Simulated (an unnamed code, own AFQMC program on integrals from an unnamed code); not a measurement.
**Ga2GeH (quartet): AFQMC on the coupled-cluster ladder at scale of all distances = 0.874, cc-pVDZ**

How near does AFQMC come to the top of the ladder for Ga2GeH (quartet)?

Program: unnamed code, Gaussian basis, and an in-house AFQMC program on its integrals; all values are calculated. Level of theory: cc-pVDZ, frozen cores. These are calculated values, not measurements.

Plan: PBE (unrestricted); r2SCAN (unrestricted); PBE0 (unrestricted); B3LYP (unrestricted); B2PLYP (unrestricted); CCSD(T) on ROHF; CCSDT(Q) on ROHF; Phaseless AFQMC, CISD trial on ROHF; Phaseless AFQMC, single-determinant trial on ROHF; Free-projection AFQMC, CISD trial on ROHF; CCSD(T) on UHF; CCSDT(Q) on UHF; Phaseless AFQMC, CISD trial on UHF; Phaseless AFQMC, single-determinant trial on UHF; Free-projection AFQMC, CISD trial on UHF.

2 further runs of the same task are left out: 2 that didn't finish. Runs told in other sessions of the task aren't counted.

### Step 1. The geometry

The geometry derives from a PBE0/def2-TZVP stationary point (not a proven minimum). All distances are scaled together. No spin-orbit coupling is included. The filled d shell of Ga, Ge may be among the frozen orbitals whatever the setting's name suggests.

4 atoms, charge 0, spin multiplicity 4.

Atoms are counted from 1 here; the program's logs count them from 0.

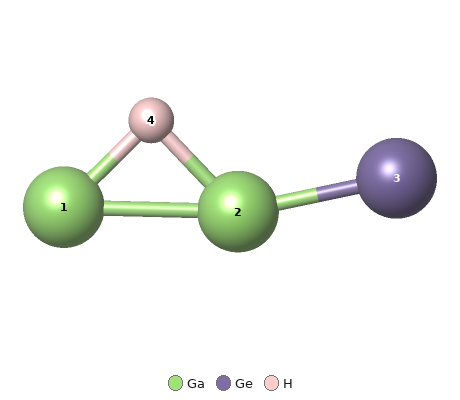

The geometry (gallium green, germanium purple, hydrogen pink); atoms are numbered from 1 in the order of the file.

### Step 2. PBE (unrestricted)

in.yaml

```yaml
crystal:
  periodic: [false, false, false]
  atoms:
    - {symbol: Ga, position_ang: [0.000005, -0.204719, 1.981522]}
    - {symbol: Ga, position_ang: [0.000002, -0.452108, -0.300025]}
    - {symbol: Ge, position_ang: [0.000005, -0.185000, -2.417937]}
    - {symbol: H, position_ang: [-0.000011, 0.841827, 0.736439]}
basis:
  gaussian: {orbitals: cc-pVDZ}
magnetization: {spin_polarized: true, initial_magnetization: 3}
hamiltonian: {xc: {name: PBE}}
output: {orbitals: {seedname: orbitals}}
```

Run with:

```sh
$ dft run in.yaml --threads 1 --pin off --events-out ev --progress --plain --max-ram 1382MiB
```

The log of the run:

```text
Functional definition: PBE
  name "PBE"
  cite "Perdew, Burke & Ernzerhof, Phys. Rev. Lett. 77, 3865 (1996) doi:10.1103/PhysRevLett.77.3865"
  parent pbe
  parameter kappa = 0.804
  parameter beta = 0.06672455060314922
  exchange = pbe_x(kappa = kappa, mu = beta*pi^2/3)
  correlation = pbe_c(beta = beta)
1013 factors; integrals over basis functions are off by at most 8.0e-4 eV
mean field evaluation 1: about -161259.6112 eV, gradient 1.2e1 eV
mean field evaluation 2: about -161258.9562 eV, gradient 1.3e1 eV
mean field evaluation 4: about -161260.5696 eV, gradient 3.3e0 eV
mean field evaluation 8: about -161260.6970 eV, gradient 7.3e-2 eV
mean field evaluation 16: about -161260.6971 eV, gradient 1.5e-5 eV
mean field evaluation 32: about -161260.6270 eV, gradient 2.0e0 eV
mean field -161260.69709737 eV, -5926.2213119021 hartree, gradient 1.5e-5 eV, S^2 3.753103; 6 other end points of the search recorded, 0 dependent functions left out
reference -161260.69713243 eV, -5926.2213131902 hartree; 49, 46 occupied and 37, 40 virtual orbitals, 1013 factors
Total energy: -161260.69713243 eV, -5926.2213131902 hartree
```

It took 8.5 s on 1 thread of Intel Xeon 6975P-C (Granite Rapids), shared host.

From the report: ⟨S²⟩ of the determinant 3.753 (pure quartet: 3.75).

### Step 3. r2SCAN (unrestricted)

in.yaml, as its differences from that of step 2:

```diff
@@ -10,3 +10,2 @@
 magnetization: {spin_polarized: true, initial_magnetization: 3}
-hamiltonian: {xc: {name: PBE}}
-output: {orbitals: {seedname: orbitals}}
+hamiltonian: {xc: {name: r2SCAN}}
```

Same command.

The log of the run (excerpt; [...] marks lines left out):

```text
Functional definition: r2SCAN
  name "r2SCAN"
  cite "Furness, Kaplan, Ning, Perdew & Sun, J. Phys. Chem. Lett. 11, 8208 (2020) doi:10.1021/acs.jpclett.0c02405"
  cite "Furness, Kaplan, Ning, Perdew & Sun, J. Phys. Chem. Lett. 11, 9248 (2020) doi:10.1021/acs.jpclett.0c03077"
  parent r2scan
[...]
1013 factors; integrals over basis functions are off by at most 8.0e-4 eV
[...]
mean field -161284.03470976 eV, -5927.0789533385 hartree, gradient 6.0e-5 eV, S^2 3.759686; 4 other end points of the search recorded, 0 dependent functions left out
reference -161284.03472345 eV, -5927.0789538417 hartree; 49, 46 occupied and 37, 40 virtual orbitals, 1013 factors
Total energy: -161284.03472345 eV, -5927.0789538417 hartree
```

Run time: 14 s. Hardware: 1 thread of Intel Xeon 6975P-C (Granite Rapids), shared host.

From the report: ⟨S²⟩ of the determinant 3.760 (pure quartet: 3.75).

### Step 4. PBE0 (unrestricted)

in.yaml, as its differences from that of step 3:

```diff
@@ -10,2 +10,3 @@
 magnetization: {spin_polarized: true, initial_magnetization: 3}
-hamiltonian: {xc: {name: r2SCAN}}
+hamiltonian: {xc: {name: PBE0}}
+output: {orbitals: {seedname: orbitals}}
```

The command is unchanged.

The log of the run:

```text
Functional definition: PBE0
  name "PBE0"
  cite "Adamo & Barone, J. Chem. Phys. 110, 6158 (1999) doi:10.1063/1.478522"
  cite "Perdew, Burke & Ernzerhof, Phys. Rev. Lett. 77, 3865 (1996) doi:10.1103/PhysRevLett.77.3865"
  parent pbe
  parameter a = 0.25
  parameter kappa = 0.804
  parameter beta = 0.06672455060314922
  exchange = (1 - a)*pbe_x(kappa = kappa, mu = beta*pi^2/3) + a*exact_x
  correlation = pbe_c(beta = beta)
1013 factors; integrals over basis functions are off by at most 8.0e-4 eV
mean field evaluation 1: about -161263.5354 eV, gradient 7.8e0 eV
mean field evaluation 2: about -161263.7095 eV, gradient 6.2e0 eV
mean field evaluation 4: about -161264.0911 eV, gradient 8.4e-1 eV
mean field evaluation 8: about -161264.1108 eV, gradient 3.1e-2 eV
mean field evaluation 16: about -161264.1108 eV, gradient 5.4e-5 eV
mean field -161264.11082277 eV, -5926.3467639965 hartree, gradient 2.5e-5 eV, S^2 3.758023; 4 other end points of the search recorded, 0 dependent functions left out
reference -161264.11084907 eV, -5926.3467649630 hartree; 49, 46 occupied and 37, 40 virtual orbitals, 1013 factors
Total energy: -161264.11084907 eV, -5926.3467649630 hartree
```

Run time: 9.5 s. Hardware: 1 thread of Intel Xeon 6975P-C (Granite Rapids), shared host; peak memory 0.35 GiB.

From the report: ⟨S²⟩ of the determinant 3.758 (pure quartet: 3.75).

### Step 5. B3LYP (unrestricted)

in.yaml, as its differences from that of step 4:

```diff
@@ -10,3 +10,2 @@
 magnetization: {spin_polarized: true, initial_magnetization: 3}
-hamiltonian: {xc: {name: PBE0}}
-output: {orbitals: {seedname: orbitals}}
+hamiltonian: {xc: {name: B3LYP}}
```

The command is unchanged.

The log of the run (excerpt; [...] marks lines left out):

```text
Functional definition: B3LYP
  name "B3LYP"
  cite "Stephens, Devlin, Chabalowski & Frisch, J. Phys. Chem. 98, 11623 (1994) doi:10.1021/j100096a001"
  cite "Becke, Phys. Rev. A 38, 3098 (1988) doi:10.1103/PhysRevA.38.3098"
  cite "Lee, Yang & Parr, Phys. Rev. B 37, 785 (1988) doi:10.1103/PhysRevB.37.785"
  cite "Vosko, Wilk & Nusair, Can. J. Phys. 58, 1200 (1980) doi:10.1139/p80-159"
[...]
1013 factors; integrals over basis functions are off by at most 8.0e-4 eV
[...]
mean field -161288.93680052 eV, -5927.2591018513 hartree, gradient 2.9e-5 eV, S^2 3.755000; 3 other end points of the search recorded, 0 dependent functions left out
reference -161288.93701347 eV, -5927.2591096768 hartree; 49, 46 occupied and 37, 40 virtual orbitals, 1013 factors
Total energy: -161288.93701347 eV, -5927.2591096768 hartree
```

Run time: 9.5 s. Hardware: 1 thread of Intel Xeon 6975P-C (Granite Rapids), shared host; peak memory 0.35 GiB.

From the report: ⟨S²⟩ of the determinant 3.755 (pure quartet: 3.75).

### Step 6. B2PLYP (unrestricted)

in.yaml, as its differences from that of step 5:

```diff
@@ -10,2 +10,3 @@
 magnetization: {spin_polarized: true, initial_magnetization: 3}
-hamiltonian: {xc: {name: B3LYP}}
+hamiltonian: {xc: {name: B2PLYP}}
+correlation: {electrons: outside_noble_gas}
```

Launched as before.

The log of the run (excerpt; [...] marks lines left out):

```text
Functional definition: B2PLYP
  name "B2PLYP"
  cite "Grimme, J. Chem. Phys. 124, 034108 (2006) doi:10.1063/1.2148954"
  cite "Becke, Phys. Rev. A 38, 3098 (1988) doi:10.1103/PhysRevA.38.3098"
  cite "Lee, Yang & Parr, Phys. Rev. B 37, 785 (1988) doi:10.1103/PhysRevB.37.785"
[...]
1013 factors; integrals over basis functions are off by at most 8.0e-4 eV
[...]
mean field -161249.09755763 eV, -5925.7950366790 hartree, gradient 1.9e-6 eV, S^2 3.765630; 4 other end points of the search recorded, 0 dependent functions left out
42 core orbitals not correlated: weight in the atoms' cores, before any rotation towards them, 0.991 or more for the frozen orbitals, at most 0.008 for the correlated occupied ones
reference -161249.09769274 eV, -5925.7950416442 hartree; 7, 4 occupied and 37, 40 virtual orbitals, 1013 factors
second order -5.71962727 eV of doubles, -0.00000000 eV of singles
Total energy: -161250.64199210 eV, -5925.8517935990 hartree
```

It took 10 s on 1 thread of Intel Xeon 6975P-C (Granite Rapids), shared host; peak memory 0.37 GiB.

From the report: ⟨S²⟩ of the determinant 3.766 (pure quartet: 3.75).

### Step 7. CCSD(T) on ROHF

in.yaml, as its differences from that of step 6:

```diff
@@ -9,4 +9,3 @@
   gaussian: {orbitals: cc-pVDZ}
-magnetization: {spin_polarized: true, initial_magnetization: 3}
-hamiltonian: {xc: {name: B2PLYP}}
-correlation: {electrons: outside_noble_gas}
+magnetization: {spin_polarized: false, initial_magnetization: 3}
+correlation: {method: ccsd_t, electrons: outside_noble_gas, hamiltonian_folder: ham}
```

Launched as before.

The log of the run (excerpt; [...] marks lines left out):

```text
Functional definition: HF
  name "HF"
  cite "Fock, Z. Phys. 61, 126 (1930) doi:10.1007/BF01340294"
  parent pbe
[...]
1013 factors; integrals over basis functions are off by at most 8.0e-4 eV
[...]
mean field -161152.33115248 eV, -5922.2389368803 hartree, gradient 1.7e-6 eV, S^2 3.750000; 13 other end points of the search recorded, 0 dependent functions left out
[...]
determinant -161152.33115248 eV, -5922.2389368803 hartree, with singles and doubles -161157.86868479 eV, -5922.4424374393 hartree
determinant -161151.40907715 eV, -5922.2050512370 hartree, with singles and doubles -161156.89538294 eV, -5922.4066692561 hartree
determinant -161150.61661048 eV, -5922.1759286241 hartree, with singles and doubles -161156.22988848 eV, -5922.3822127858 hartree
determinant -161150.00110568 eV, -5922.1533092400 hartree, with singles and doubles -161155.79385257 eV, -5922.3661887614 hartree
determinant -161149.90455068 eV, -5922.1497609091 hartree, with singles and doubles -161155.58967959 eV, -5922.3586855431 hartree
42 core orbitals not correlated: weight in the atoms' cores, before any rotation towards them, 0.995 or more for the frozen orbitals, at most 0.005 for the correlated occupied ones
reference -161152.33115248 eV, -5922.2389368803 hartree; 7, 4 occupied and 37, 40 virtual orbitals, 1013 factors
second order -4.42294287 eV of doubles, -0.09702125 eV of singles
cycle   1  -5.53770461 eV  change   -1.7e-4 eV  update   2.9e-3
[...]
cycle   9  -5.53953545 eV  change   -4.4e-6 eV  update   1.0e-5
perturbative correction -0.26061555 eV, -0.0095774449 hartree
Total energy: -161158.13130348 eV, -5922.4520884982 hartree
```

It took 73 s on 1 thread of Intel Xeon 6975P-C (Granite Rapids), shared host; peak memory 0.37 GiB.

From the report: correlation -5.8002 eV; T1 0.038; largest double amplitude 0.09.

This run also writes the integrals to the folder ham.

### Step 8. CCSDT(Q) on ROHF

in.yaml, as its differences from that of step 7:

```diff
@@ -10,2 +10,2 @@
 magnetization: {spin_polarized: false, initial_magnetization: 3}
-correlation: {method: ccsd_t, electrons: outside_noble_gas, hamiltonian_folder: ham}
+correlation: {method: ccsdt_q, electrons: outside_noble_gas}
```

The command is unchanged.

The log of the run (excerpt; [...] marks lines left out):

```text
Functional definition: HF
  name "HF"
  cite "Fock, Z. Phys. 61, 126 (1930) doi:10.1007/BF01340294"
  parent pbe
[...]
1734 factors; integrals over basis functions are off by at most 2.2e-7 eV
[...]
mean field -161152.33144034 eV, -5922.2389474589 hartree, gradient 1.6e-6 eV, S^2 3.750000; 13 other end points of the search recorded, 0 dependent functions left out
[...]
determinant -161152.33144034 eV, -5922.2389474589 hartree, with singles and doubles -161157.86899346 eV, -5922.4424487828 hartree
determinant -161151.40936373 eV, -5922.2050617687 hartree, with singles and doubles -161156.89571744 eV, -5922.4066815487 hartree
determinant -161150.61690023 eV, -5922.1759392721 hartree, with singles and doubles -161156.23019709 eV, -5922.3822241268 hartree
determinant -161150.00138327 eV, -5922.1533194412 hartree, with singles and doubles -161155.79414869 eV, -5922.3661996437 hartree
determinant -161149.90483599 eV, -5922.1497713940 hartree, with singles and doubles -161155.58998067 eV, -5922.3586966073 hartree
42 core orbitals not correlated: weight in the atoms' cores, before any rotation towards them, 0.995 or more for the frozen orbitals, at most 0.005 for the correlated occupied ones
reference -161152.33144034 eV, -5922.2389474589 hartree; 7, 4 occupied and 37, 40 virtual orbitals, 1734 factors
second order -4.42296802 eV of doubles, -0.09702153 eV of singles
cycle   1  -5.20178050 eV  change   -6.8e-1 eV  update   1.1e-1
[...]
cycle  22  -5.85191371 eV  change    3.4e-7 eV  update   9.2e-7
perturbative correction -0.02013464 eV, -0.0007399344 hartree
Total energy: -161158.20348869 eV, -5922.4547412556 hartree
```

Run time: 2.7 min. Hardware: 1 thread of Intel Xeon 6975P-C (Granite Rapids), shared host; peak memory 0.75 GiB.

From the report: correlation -5.8720 eV; T1 0.042; largest double amplitude 0.12.

### Step 9. Phaseless AFQMC, CISD trial on ROHF

It reads the integrals that the CCSD(T) run on this determinant wrote.

Run with:

```sh
$ afqmc ham --method phaseless --trial cisd --walkers 60 --populations 1 --least-time 40 --time-step 0.005 --steps-per-block 50 --equilibration-blocks 28 --max-blocks 300 --target-error 0.0004 --factor-cut 1e-05 --start spin_pure --seed 4597 --release-times 0.24,0.51,0.99,1.62,2.4 --release-step 0.03 --release-every 4 --taylor-order 6
```

The log of the run:

```text
orbitals 44  electrons 7 4  factors 385 of 1013
reference energy -5922.23893688 Eh
CCSD correlation -0.20357421 Eh in 15 cycles, weight of the determinant in the CISD state 0.8144
energy of the start -5922.442503 Eh
 block  time / (1/Eh)  mean weight  energy / Eh
     1     0.250  1.0007  -5922.438691
     2     0.500  1.0002  -5922.438539
     3     0.750  0.9984  -5922.439689
     4     1.000  0.9983  -5922.441979
     5     1.250  0.9990  -5922.441905
     6     1.500  0.9994  -5922.445307
     7     1.750  1.0011  -5922.445965
     8     2.000  1.0020  -5922.450533
     9     2.250  0.9999  -5922.447715
    10     2.500  0.9992  -5922.448217
    17     4.250  0.9992  -5922.447907
    25     6.250  0.9988  -5922.450398
    33     8.250  0.9999  -5922.458184
    41    10.250  1.0003  -5922.451554
    49    12.250  0.9995  -5922.452093
    57    14.250  1.0004  -5922.456328
    65    16.250  0.9998  -5922.453819
    73    18.250  1.0009  -5922.457952
    81    20.250  0.9992  -5922.453798
    89    22.250  0.9996  -5922.451488
    97    24.250  0.9999  -5922.448226
   105    26.250  1.0001  -5922.455431
   113    28.250  0.9991  -5922.454118
   121    30.250  0.9996  -5922.456775
   129    32.250  0.9993  -5922.458295
   137    34.250  1.0011  -5922.455157
   145    36.250  1.0000  -5922.452158
   153    38.250  1.0017  -5922.460500
   161    40.250  1.0011  -5922.445905
   169    42.250  1.0006  -5922.446357
   177    44.250  0.9982  -5922.456489
   185    46.250  0.9996  -5922.451250
   193    48.250  1.0001  -5922.452085
   201    50.250  1.0002  -5922.450139
   209    52.250  1.0003  -5922.449131
   217    54.250  0.9991  -5922.454659
   225    56.250  0.9995  -5922.459956
   233    58.250  1.0005  -5922.459232
   241    60.250  1.0012  -5922.451493
   249    62.250  1.0016  -5922.455261
   257    64.250  1.0015  -5922.448950
   265    66.250  1.0000  -5922.446559
   273    68.250  0.9996  -5922.451165
   281    70.250  1.0007  -5922.449952
   289    72.250  0.9992  -5922.449321
   297    74.250  0.9996  -5922.454555
   305    76.250  1.0003  -5922.451209
   313    78.250  1.0009  -5922.449586
   321    80.250  1.0007  -5922.451488
blocks merged  error / Eh  count
     1  0.000237  300
     2  0.000303  150
     4  0.000363  75
     8  0.000418  37
    16  0.000461  18
    32  0.000440  9
released: time / (1/Eh)  energy / Eh  error  mean overlap
  0.24  -5922.452975  0.000525  1.0061
  0.51  -5922.453443  0.000438  1.0078
  0.99  -5922.454157  0.000535  1.0105
  1.62  -5922.455270  0.000657  0.9819
  2.40  -5922.454911  0.000674  0.9833
energy -5922.452817 +/- 0.000461 Eh
```

Energy -161158.1511 ± 0.0125 eV. Caveats: constraint bias not in the error.

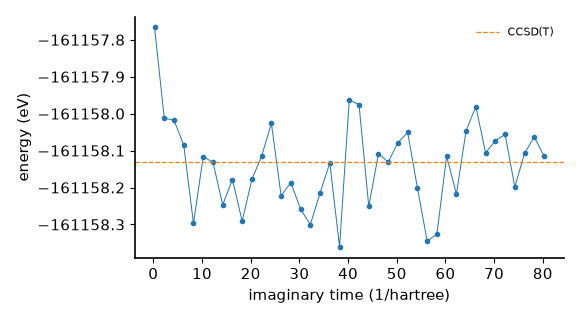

Block energies along the walk.

### Step 10. Phaseless AFQMC, single-determinant trial on ROHF

It reads the integrals that the CCSD(T) run on this determinant wrote.

Run with:

```sh
$ afqmc ham --method phaseless --trial hf --walkers 120 --populations 1 --least-time 40 --time-step 0.005 --steps-per-block 20 --equilibration-blocks 112 --max-blocks 600 --target-error 0.0012000000000000001 --factor-cut 1e-05 --start spin_pure --seed 2720 --taylor-order 6
```

The log of the run:

```text
orbitals 44  electrons 7 4  factors 385 of 1013
reference energy -5922.23893688 Eh
CCSD correlation -0.20357421 Eh in 15 cycles, weight of the determinant in the CISD state 0.8144
energy of the start -5922.238980 Eh
 block  time / (1/Eh)  mean weight  energy / Eh
     1     0.100  1.0005  -5922.262776
     2     0.200  1.0007  -5922.285383
     3     0.300  1.0006  -5922.305258
     4     0.400  0.9997  -5922.323471
     5     0.500  0.9998  -5922.340156
     6     0.600  1.0010  -5922.349782
     7     0.700  1.0006  -5922.355109
     8     0.800  1.0019  -5922.367093
     9     0.900  1.0007  -5922.371313
    10     1.000  1.0006  -5922.376923
    18     1.800  1.0005  -5922.416101
    35     3.500  0.9999  -5922.466984
    52     5.200  1.0006  -5922.456295
    69     6.900  0.9994  -5922.448746
    86     8.600  0.9984  -5922.441443
   103    10.300  1.0000  -5922.437162
   120    12.000  1.0006  -5922.430736
   137    13.700  1.0006  -5922.468232
   154    15.400  0.9997  -5922.451742
   171    17.100  1.0011  -5922.450850
   188    18.800  0.9997  -5922.455983
   205    20.500  0.9989  -5922.457600
   222    22.200  1.0009  -5922.476152
   239    23.900  0.9996  -5922.433017
   256    25.600  1.0000  -5922.443391
   273    27.300  0.9999  -5922.435673
   290    29.000  1.0001  -5922.468847
   307    30.700  1.0007  -5922.444094
   324    32.400  1.0013  -5922.457333
   341    34.100  1.0000  -5922.421331
   358    35.800  1.0009  -5922.461585
   375    37.500  0.9994  -5922.476028
   392    39.200  1.0008  -5922.448388
   409    40.900  0.9990  -5922.423078
   426    42.600  0.9991  -5922.443787
   443    44.300  1.0007  -5922.475507
   460    46.000  0.9992  -5922.455342
   477    47.700  1.0009  -5922.434515
   494    49.400  1.0006  -5922.451858
   511    51.100  1.0003  -5922.439167
   528    52.800  0.9972  -5922.430513
   545    54.500  0.9997  -5922.453099
   562    56.200  0.9984  -5922.457792
   579    57.900  0.9997  -5922.460167
   596    59.600  1.0005  -5922.434870
   613    61.300  1.0012  -5922.450648
   630    63.000  1.0007  -5922.454005
   647    64.700  0.9982  -5922.429257
   664    66.400  1.0004  -5922.432000
   681    68.100  0.9978  -5922.446778
   698    69.800  0.9997  -5922.435698
blocks merged  error / Eh  count
     1  0.000556  600
     2  0.000759  300
     4  0.001024  150
     8  0.001361  75
    16  0.001632  37
    32  0.001909  18
    64  0.002160  9
energy -5922.449690 +/- 0.001909 Eh
```

Energy -161158.0660 ± 0.0519 eV. Caveats: constraint bias not in the error; error above the target.

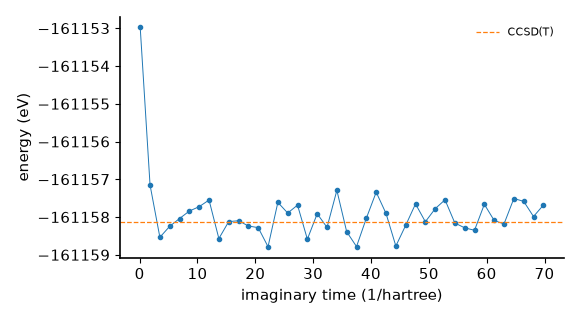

Block energies along the walk.

### Step 11. Free-projection AFQMC, CISD trial on ROHF

It reads the integrals that the CCSD(T) run on this determinant wrote.

Run with:

```sh
$ afqmc ham --method free --trial cisd --walkers 60 --time-step 0.03 --max-blocks 80 --target-error 0.0004 --factor-cut 1e-05 --seed 3937 --times 0,0.21,0.42,0.81,1.2,1.8,2.4,3 --taylor-order 8
```

The log of the run:

```text
orbitals 44  electrons 7 4  factors 385 of 1013
reference energy -5922.23893688 Eh
CCSD correlation -0.20357421 Eh in 15 cycles, weight of the determinant in the CISD state 0.8144
repeat  energy at the last time / Eh  error
    10  -5922.454821  0.001879
    20  -5922.453938  0.000956
    30  -5922.453790  0.000756
    40  -5922.453970  0.000630
    50  -5922.453948  0.000588
    60  -5922.453963  0.000527
    70  -5922.453711  0.000488
    80  -5922.453798  0.000441
time / (1/Eh)  energy / Eh  error  mean overlap
  0.00  -5922.442341  0.000148  1.2260
  0.21  -5922.445661  0.000170  1.2220
  0.42  -5922.447753  0.000186  1.2271
  0.81  -5922.449803  0.000219  1.2488
  1.20  -5922.451676  0.000273  1.2371
  1.80  -5922.452976  0.000262  1.2299
  2.40  -5922.452780  0.000448  1.2703
  3.00  -5922.453798  0.000441  1.2604
energy -5922.453798 +/- 0.000441 Eh
```

Energy -161158.1778 ± 0.0120 eV. Caveats: remainder of the start not in the error.

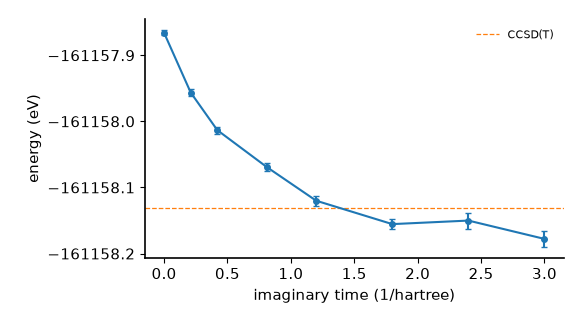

Energy against projection time, with error bars.

[end of part 1 of 2]
